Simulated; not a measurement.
# Travelling and decaying states in KHO

KHO, monoclinic, space group P2₁ (No. 4), with a = 3.909 Å, b = 3.977 Å, c = 5.507 Å and β = 110.0°. The states were computed for this cell by PBE. Shown are waves along the normal of the (100) plane, without any component across it: on the right those that travel, on the left how fast the others decay. Energies count from the highest filled level.

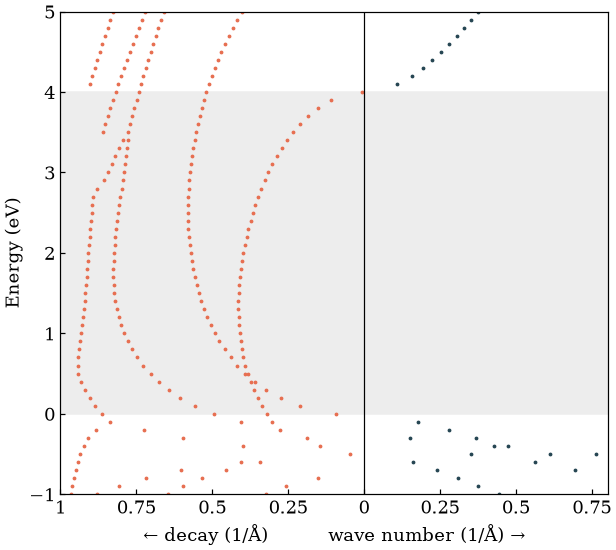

In the shaded range no wave travels along this direction; there every state dies off. The slowest one falls off by a factor e over 2.4 Å where it decays the fastest, 1.3 eV above the lower edge of that range. The chance to tunnel goes with the square of the amplitude: a layer 1.0 nm thick passes of the order of exp(−2 × 0.41 × 10) = 0.0003 of the waves at that energy. PBE makes the gap too small as a rule, and with it the decay. The structure is taken as given: this run doesn't tell whether it is the form that the compound takes at room conditions.

Measured cost: 42 s on 2 threads of Intel Xeon 6975P-C (Granite Rapids), shared host (SCF and transmission, PBE, KHO, 6 atoms, k-mesh 6×5×6, cutoff 420 eV).
